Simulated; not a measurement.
Geometry relaxation of Ni2Si (part 1 of 3)

Ni2Si (12 atoms in the cell), computed with DFT r2SCAN, scalar-relativistic, plane waves, PAW, spin-polarised.

The structure derives from an entry of the Crystallography Open Database. It belongs to a series of runs on one base structure; here: 0 of 8 Ni sites taken by Co, cell and atoms relaxed. Figures and captions count atoms from 1; the log counts them from 0 in places.

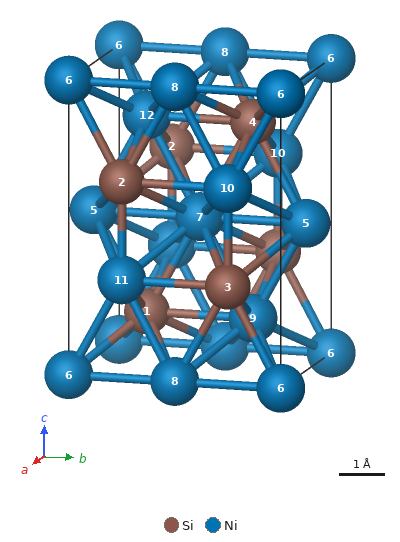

Figure 1. The input geometry (ball-and-stick view of the cell of the calculation, seen slightly off an axis; atoms are numbered from 1 in the order of the input). An atom can appear more than once, as a periodic image. Near neighbours in the periodic cell (some may lie outside the picture): Si has 11 Ni at 2.23 to 2.55 Å; Ni has 8 Ni at 2.46 to 2.55 Å and 6 Si at 2.55 Å; Ni has 6 Ni at 2.55 Å and 5 Si at 2.23 to 2.46 Å.

Summary

| quantity | value |
| --- | --- |
| outcome | converged |
| space group (tolerance 0.01 Å) | P6₃/mmc (194) |
| electrons treated | 160 |
| free energy | −49324.3599 eV |
| Fermi energy | 17.557 eV |
| gap on the k-point mesh | none (metallic) |
| net moment of the cell | 0.00 μB |
| integrated absolute moment | 0.00 μB |
| pressure | 0.00 GPa |
| final volume | 127.78 Å³ |
| largest force (length of the vector) at the end | 0.001 eV/Å |
| final cell | a = 3.870 Å, b = 4.927 Å, c = 6.702 Å, α = 90.00°, β = 90.00°, γ = 90.00° |
| hardware | 2 threads of Oxide Virtual Turin-like (Zen 5), 32 GiB of memory available, shared host |
| wall time | 11 min (CPU time 20 min) |
| peak memory | 2.8 GiB |

The electronic state found may not be the lowest one. Warnings of the run: some starting moments were not kept.

The input
```yaml
crystal:
  lattice:
    - [-3.8695455034, 0.0, 0.0]
    - [0.0, 0.0, -4.9268111706]
    - [0.0, -6.7022494141, 0.0]
  atoms:
    - { symbol: Si, position: [0.5, 0.25, 0.1666666667] }
    - { symbol: Si, position: [0.0, 0.25, 0.6666666667] }
    - { symbol: Si, position: [0.0, 0.75, 0.3333333333] }
    - { symbol: Si, position: [0.5, 0.75, 0.8333333333] }
    - { symbol: Ni, position: [0.5, 0.0, 0.5], spin: 2.0 }
    - { symbol: Ni, position: [0.0, 0.0, 1.0], spin: 2.0 }
    - { symbol: Ni, position: [0.5, 0.5, 0.5], spin: 2.0 }
    - { symbol: Ni, position: [0.0, 0.5, 1.0], spin: 2.0 }
    - { symbol: Ni, position: [0.5, 0.75, 0.1666666667], spin: 2.0 }
    - { symbol: Ni, position: [0.0, 0.75, 0.6666666667], spin: 2.0 }
    - { symbol: Ni, position: [0.0, 0.25, 0.3333333333], spin: 2.0 }
    - { symbol: Ni, position: [0.5, 0.25, 0.8333333333], spin: 2.0 }
basis:
  ecutwfc: 500
kpoints:
  mp_grid: { grid: [10, 8, 6] }
hamiltonian:
  xc: r2scan
scf:
  occupations: { method: gaussian, width: 0.1 }
output:
  forces: true
  stress: true
  eigenvalues: true
  populations: true
magnetization:
  spin_polarized: true
relax:
  adjacent_minimum: "off"
  f_tol: 0.015
  max_steps: 60
  cell: { stress_tol: 0.15 }
```

Launch command:
```bash
dft run input.yaml --threads 2 --pin off --max-ram 5120MiB --backend cpu --events-out ev --progress --plain --runs-dir out
```

Log
```
Engine: dft, x86_64-unknown-linux-gnu
Pseudopotentials: kind: paw
Pseudopotential: Si, paw, valence charge 4, recommended cutoff 500 eV (meta_gga), Si.paw
Pseudopotential: Ni, paw, valence charge 18, recommended cutoff 500 eV (meta_gga), Ni.paw
Functional definition: r2SCAN
  parameter k0 = 0.174
  parameter k1 = 0.065
  parameter a1 = 4.9479
  exchange = r2scan_x(k0 = k0, k1 = k1, a1 = a1)
  correlation = r2scan_c
Crystal: 12 atoms, lattice volume = 127.775 Å³
Basis set: ecut = 500 eV, 3215 PW (Γ), exchange–correlation on 120×144×200 points (64 copies of the dense FFT grid, shifted against one another)
Bands: 106, of which v1, the nominal top of the filled ones, is band 80 counted from 1 (79 counted from 0)
Symmetry: 16 space group operations
Space group: P63/mmc (ITA 194), of the structure as read, at distance tolerance 5.0e-5 Å
Magnetic group: BNS 194.263 (UNI 1493), of the structure as read, at distance tolerance 5.0e-5 Å
k-points: 120 of 480
Non-local potential: Si, projectors of the file, l = 0: 2, l = 1: 2, l = 2: 2
Non-local potential: Ni, projectors of the file, l = 0: 3, l = 1: 2, l = 2: 3, l = 3: 1
PAW form: soft (Blöchl's): semilocal exchange-correlation on the pseudo side does not see the compensation charge
PAW frozen core: Si, regenerated for the run's functional (the file was generated under x = pbe(κ = 0.804, μ = 0.2195149727645171), c = pbe(β = 0.06672455060314922))
PAW frozen core: Ni, regenerated for the run's functional (the file was generated under x = pbe(κ = 0.804, μ = 0.2195149727645171), c = pbe(β = 0.06672455060314922))
PAW one-centre angular grid: Si, 302 points (default); XC on 160 Gauss nodes
PAW one-centre angular grid: Ni, 590 points (default); XC on 160 Gauss nodes
Initial density: superposition of atomic densities (chi_scale 0.1, normalization cell)
Starting moments: Σ|m| = 16 μB on 8 of 12 sites
Initial wavefunctions: pseudopotential atomic-orbital guess
Functional: x = r2scan, c = r2scan; τ floored in thin density (d = 2e-4 eV/Å³)
iter 1 solved again at ethr=2.76e-3 eV; its pass at ethr=3.10e-3 eV (dr2=4.41e0 eV) is discarded
SCF iter   1: F=—  HF=-49304.455480 eV  |F-HF|=—  |Δ(HF+E_count)|=         —  Δρ=1.16e-1 (↑1.16e-1 ↓7.24e-2)  dr2=3.46e0  dr2_τ=1.51e-1  dr2_m=9.68e0  M=7.444 μB ∫|m|=9.960 μB  β_m=0.56  ethr=2.76e-3  ⟨swp⟩=3.6  Hψ=139607  notcnv=0
Mixer restart at iter 1: flushing history
preconditioner: auto → Kerker (q_TF=auto, 2.833 Å⁻¹)  [metal: Δε(μ)=0.009 eV  Ē_g=10.054 eV  σ=0.100 eV  W_gap=0.05  n_scr=52 (ndim 8)  ℏωp=32.2 eV  f_vac=0.000  D(μ)=6.13/eV (n_scr^D=52)]
spin=Collinear: Kerker preconditioning applied to the charge; magnetization (m = ρ↑ − ρ↓) channel mixes plain (no charge-response kernel on spin).
SCF iter   2: F=—  HF=-49305.111754 eV  |F-HF|=—  |Δ(HF+E_count)|=   6.56e-1  Δρ=6.21e-2 (↑4.28e-2 ↓6.21e-2)  dr2=9.77e-1  dr2_τ=2.73e-2  dr2_m=2.96e0  M=6.487 μB ∫|m|=9.106 μB  β_m=0.78  ethr=2.16e-3  ⟨swp⟩=4.1  Hψ=48932  notcnv=0  defer=1557  κ⁻¹=1.0e0(r=1)
SCF iter   3: F=—  HF=-49311.203235 eV  |F-HF|=—  |Δ(HF+E_count)|=    6.09e0  Δρ=4.58e-2 (↑1.63e-2 ↓4.58e-2)  dr2=1.67e0  dr2_τ=7.91e-3  dr2_m=9.21e-1  M=5.118 μB ∫|m|=7.943 μB  β_m=1.00  ethr=6.11e-4  ⟨swp⟩=3.0  Hψ=50830  notcnv=0  defer=3699  κ⁻¹=2.9e-2(r=2)
SCF iter   4: F=—  HF=-49318.713792 eV  |F-HF|=—  |Δ(HF+E_count)|=    7.51e0  Δρ=1.43e-2 (↑1.09e-2 ↓1.43e-2)  dr2=1.03e0  dr2_τ=1.56e-3  dr2_m=1.18e-2  M=3.533 μB ∫|m|=5.695 μB  β_m=1.00  ethr=6.11e-4  ⟨swp⟩=3.0  Hψ=49195  notcnv=0  defer=3698  κ⁻¹=1.0e-2(r=3)
SCF iter   5: F=—  HF=-49321.819188 eV  |F-HF|=—  |Δ(HF+E_count)|=    3.11e0  Δρ=1.82e-2 (↑7.14e-3 ↓1.82e-2)  dr2=6.55e-1  dr2_τ=9.14e-4  dr2_m=1.12e-1  M=2.935 μB ∫|m|=4.424 μB  β_m=0.98  ethr=6.11e-4  ⟨swp⟩=2.0  Hψ=48845  notcnv=0  defer=3739  κ⁻¹=5.3e-3(r=4)
SCF iter   6: F=—  HF=-49323.508170 eV  |F-HF|=—  |Δ(HF+E_count)|=    1.69e0  Δρ=1.09e-2 (↑1.09e-2 ↓7.73e-3)  dr2=1.15e-1  dr2_τ=1.16e-3  dr2_m=2.72e-2  M=1.134 μB ∫|m|=1.452 μB  β_m=1.00  ethr=4.09e-4  ⟨swp⟩=3.0  Hψ=48658  notcnv=0  defer=3739  κ⁻¹=1.9e-3(r=5)
SCF iter   7: F=—  HF=-49323.995507 eV  |F-HF|=—  |Δ(HF+E_count)|=         —  Δρ=9.12e-3 (↑9.12e-3 ↓5.53e-3)  dr2=3.85e-2  dr2_τ=3.50e-4  dr2_m=4.27e-2  M=0.716 μB ∫|m|=0.960 μB  β_m=1.00  ethr=7.17e-5  ⟨swp⟩=2.1  Hψ=50529  notcnv=0  defer=3757
Mixer restart at iter 7: flushing history
SCF iter   8: F=—  HF=-49324.076318 eV  |F-HF|=—  |Δ(HF+E_count)|=   8.08e-2  Δρ=6.52e-3 (↑6.52e-3 ↓3.80e-3)  dr2=5.25e-2  dr2_τ=2.12e-4  dr2_m=5.60e-3  M=0.628 μB ∫|m|=0.842 μB  β_m=1.00  ethr=2.41e-5  ⟨swp⟩=2.2  Hψ=44807  notcnv=0  defer=3757  κ⁻¹=1.0e0(r=1)
SCF iter   9: F=—  HF=-49324.175532 eV  |F-HF|=—  |Δ(HF+E_count)|=   9.92e-2  Δρ=5.47e-3 (↑5.47e-3 ↓2.96e-3)  dr2=3.91e-2  dr2_τ=1.84e-4  dr2_m=3.99e-3  M=0.557 μB ∫|m|=0.747 μB  β_m=1.00  ethr=2.41e-5  ⟨swp⟩=1.6  Hψ=29915  notcnv=0  defer=3757  κ⁻¹=6.5e-2(r=2)
SCF iter  10: F=—  HF=-49324.343696 eV  |F-HF|=—  |Δ(HF+E_count)|=   1.68e-1  Δρ=2.22e-3 (↑2.22e-3 ↓9.11e-4)  dr2=8.10e-3  dr2_τ=3.00e-5  dr2_m=1.59e-3  M=0.269 μB ∫|m|=0.361 μB  β_m=1.00  ethr=2.41e-5  ⟨swp⟩=2.0  Hψ=46643  notcnv=0  defer=3757  κ⁻¹=3.8e-3(r=3)
SCF iter  11: F=—  HF=-49324.348952 eV  |F-HF|=—  |Δ(HF+E_count)|=   5.26e-3  Δρ=1.17e-3 (↑9.65e-4 ↓1.17e-3)  dr2=1.96e-3  dr2_τ=9.53e-6  dr2_m=4.52e-5  M=0.137 μB ∫|m|=0.179 μB  β_m=1.00  ethr=5.06e-6  ⟨swp⟩=2.0  Hψ=43772  notcnv=0  defer=3757  κ⁻¹=1.3e-3(r=4)
SCF iter  12: F=—  HF=-49324.350024 eV  |F-HF|=—  |Δ(HF+E_count)|=   1.07e-3  Δρ=5.87e-4 (↑4.20e-4 ↓5.87e-4)  dr2=1.11e-4  dr2_τ=6.47e-7  dr2_m=2.38e-4  M=0.180 μB ∫|m|=0.237 μB  β_m=1.00  ethr=1.22e-6  ⟨swp⟩=2.0  Hψ=45381  notcnv=0  defer=3757  κ⁻¹=1.0e-3(r=5)
SCF iter  13: F=—  HF=-49324.355262 eV  |F-HF|=—  |Δ(HF+E_count)|=   5.24e-3  Δρ=6.12e-4 (↑4.05e-4 ↓6.12e-4)  dr2=1.44e-4  dr2_τ=7.19e-7  dr2_m=2.46e-4  M=0.135 μB ∫|m|=0.178 μB  β_m=1.00  ethr=6.91e-8  ⟨swp⟩=2.2  Hψ=45102  notcnv=0  defer=3757  κ⁻¹=3.4e-4(r=6)
SCF iter  14: F=—  HF=-49324.357496 eV  |F-HF|=—  |Δ(HF+E_count)|=   2.23e-3  Δρ=4.86e-4 (↑2.29e-4 ↓4.86e-4)  dr2=1.24e-4  dr2_τ=3.86e-7  dr2_m=1.24e-4  M=0.098 μB ∫|m|=0.128 μB  β_m=1.00  ethr=6.91e-8  ⟨swp⟩=2.0  Hψ=44432  notcnv=0  defer=3757  κ⁻¹=1.5e-4(r=7)
SCF iter  15: F=—  HF=-49324.358722 eV  |F-HF|=—  |Δ(HF+E_count)|=   1.23e-3  Δρ=2.88e-4 (↑1.40e-4 ↓2.88e-4)  dr2=2.55e-5  dr2_τ=1.63e-7  dr2_m=5.08e-5  M=0.066 μB ∫|m|=0.086 μB  β_m=1.00  ethr=6.91e-8  ⟨swp⟩=2.0  Hψ=43924  notcnv=0  defer=3757  κ⁻¹=1.4e-5(r=8)
SCF iter  16: F=—  HF=-49324.359458 eV  |F-HF|=—  |Δ(HF+E_count)|=   7.37e-4  Δρ=1.28e-4 (↑1.13e-4 ↓1.28e-4)  dr2=3.42e-6  dr2_τ=4.32e-8  dr2_m=1.58e-5  M=0.038 μB ∫|m|=0.050 μB  β_m=1.00  ethr=1.59e-8  ⟨swp⟩=2.7  Hψ=47365  notcnv=0  defer=3757  κ⁻¹=2.4e-6(r=8)
SCF iter  17: F=—  HF=-49324.359707 eV  |F-HF|=—  |Δ(HF+E_count)|=   2.49e-4  Δρ=7.60e-5 (↑7.60e-5 ↓6.67e-5)  dr2=1.31e-6  dr2_τ=1.19e-8  dr2_m=5.44e-6  M=0.023 μB ∫|m|=0.030 μB  β_m=1.00  ethr=2.14e-9  ⟨swp⟩=3.0  Hψ=58880  notcnv=0  defer=3757  κ⁻¹=2.7e-6(r=8)
SCF iter  18: F=—  HF=-49324.359810 eV  |F-HF|=—  |Δ(HF+E_count)|=   1.03e-4  Δρ=4.15e-5 (↑4.15e-5 ↓4.08e-5)  dr2=8.30e-8  dr2_τ=4.40e-9  dr2_m=1.93e-6  M=0.013 μB ∫|m|=0.017 μB  β_m=1.00  ethr=8.20e-10  ⟨swp⟩=3.0  Hψ=59972  notcnv=0  defer=3757  κ⁻¹=1.6e-6(r=8)
SCF iter  19: F=—  HF=-49324.359841 eV  |F-HF|=—  |Δ(HF+E_count)|=   3.03e-5  Δρ=3.17e-5 (↑3.17e-5 ↓1.34e-5)  dr2=5.64e-7  dr2_τ=2.02e-9  dr2_m=4.88e-7  M=0.007 μB ∫|m|=0.009 μB  β_m=1.00  ethr=5.19e-11  ⟨swp⟩=3.1  Hψ=63764  notcnv=0  defer=3757  κ⁻¹=6.2e-6(r=8)
SCF iter  20: F=—  HF=-49324.359846 eV  |F-HF|=—  |Δ(HF+E_count)|=   5.60e-6  Δρ=1.64e-5 (↑1.64e-5 ↓1.63e-5)  dr2=1.51e-7  dr2_τ=5.98e-10  dr2_m=2.66e-7  M=0.005 μB ∫|m|=0.007 μB  β_m=1.00  ethr=5.19e-11  ⟨swp⟩=3.0  Hψ=52192  notcnv=0  defer=3757  κ⁻¹=1.2e-4(r=8)
SCF iter  21: F=—  HF=-49324.359853 eV  |F-HF|=—  |Δ(HF+E_count)|=   7.11e-6  Δρ=7.41e-6 (↑7.41e-6 ↓3.25e-6)  dr2=4.39e-8  dr2_τ=1.19e-10  dr2_m=2.17e-8  M=0.001 μB ∫|m|=0.002 μB  β_m=1.00  ethr=5.19e-11  ⟨swp⟩=3.0  Hψ=62932  notcnv=0  defer=3757  κ⁻¹=8.0e-6(r=8)
SCF iter  22: F=—  HF=-49324.359854 eV  |F-HF|=—  |Δ(HF+E_count)|=   5.92e-7  Δρ=2.49e-6 (↑2.42e-6 ↓2.49e-6)  dr2=1.17e-8  dr2_τ=3.90e-11  dr2_m=1.11e-9  M=-0.000 μB ∫|m|=0.000 μB  β_m=0.30  ethr=2.74e-11  ⟨swp⟩=3.0  Hψ=59008  notcnv=0  defer=3757  κ⁻¹=8.0e-6(r=8)
SCF iter  23: F=—  HF=-49324.359854 eV  |F-HF|=—  |Δ(HF+E_count)|=   9.06e-8  Δρ=2.60e-6 (↑2.60e-6 ↓2.35e-6)  dr2=1.79e-8  dr2_τ=2.14e-11  dr2_m=1.60e-10  M=0.000 μB ∫|m|=0.000 μB  β_m=1.00  ethr=7.28e-12  ⟨swp⟩=2.1  Hψ=44798  notcnv=0  defer=3757  κ⁻¹=1.3e-5(r=8)
SCF iter  24: F=—  HF=-49324.359854 eV  |F-HF|=—  |Δ(HF+E_count)|=   2.20e-9  Δρ=3.68e-6 (↑3.68e-6 ↓3.04e-6)  dr2=4.50e-8  dr2_τ=4.84e-11  dr2_m=4.31e-10  M=0.000 μB ∫|m|=0.000 μB  β_m=0.81  ethr=7.28e-12  ⟨swp⟩=9.0  Hψ=136179  notcnv=0  κ⁻¹=1.0e-5(r=8)
SCF iter  25: F=-49324.359854 eV  HF=-49324.359854 eV  |F-HF|=9.28e-9  |Δ(HF+E_count)|=   5.78e-9  Δρ=1.79e-6 (↑1.79e-6 ↓1.59e-6)  dr2=1.18e-8  dr2_τ=1.29e-11  dr2_m=1.53e-11  M=-0.000 μB ∫|m|=0.000 μB  ethr=7.28e-12  ⟨swp⟩=3.6  Hψ=67453  notcnv=0
WARN: the starting moments were not kept: the SCF closed with an absolute magnetisation of 1.1e-5 μB, where they sum to 16 μB in size (8 sites). That is at most 0.1 of that sum. Measured as dr2_m measures the in/out step, that magnetisation stands 3.1e-11 eV from none, at or under the dr2_threshold of 1.0e-7 eV: it is no larger than a step whose dr2_m would equal this threshold. The system may hold no moment; this SCF shows only that its start led to no more than that. To try another start: raise the starting moments (crystal.atoms[].spin, magnetization.per_species, magnetization.initial_magnetization, or on a non-collinear deck that types none of these the spinor_matrix: blocks that start its atoms; where the total moment is fixed, keep their sum and leave initial_magnetization as it is; typed ones take the place of any that the run laid by itself, positive ones on a crystal's lanthanoids without a Hubbard term where scf.initial_density.shell_occupations: [] is typed) or, if the notice of its spin-set hold's release reads "site moments contracting" or "site moments show no strong build", lengthen the hold (scf.mixing.spin_hold: { on: { confirm: 4 } }). Each may lead to a state that holds a moment. A second SCF, from the converged charge density, with the starting moments and any scf.initial_density.shell_occupations laid on it anew, would have followed, and was not run: the deck does not ask for one (magnetization.retry_lost_moments is false, the default). To let it run, set magnetization.retry_lost_moments: true and run the deck again, where that key's refused combinations let it; where memory then withholds it, that run's warning says so.
SCF 1 converged in 25 iterations: F = -49324.359854 eV  dr2 = 1.18e-8
  greatest PAW one-centre occupation: 1.001 electrons in one spin orbital (limit 2), on the Ni atom at site 7 (counted from 0), in its partial waves of l = 1
relax step   1: F+E_penalty+E_count = -49324.35985416 eV  Δ(F+E_penalty+E_count) = +0.000e0 eV  max|allowed force component| = 9.841e-4 eV/Å  Δτ_max = 0.0000 Å  P = -0.002 GPa  Ω = 127.775 Å³  (25 SCF iters, dr2 threshold 1.00e-7 eV, accepted)
Initial density: handed on by an earlier stage of this run
Starting moments: Σ|m| = 16 μB on 8 of 12 sites; this step starts from the density that it was given
Initial wavefunctions: pseudopotential atomic-orbital guess (no wavefunctions were taken with the density)
iter 1 solved again at ethr=4.33e-8 eV; its pass at ethr=3.10e-3 eV (dr2=6.93e-5 eV) is discarded
```
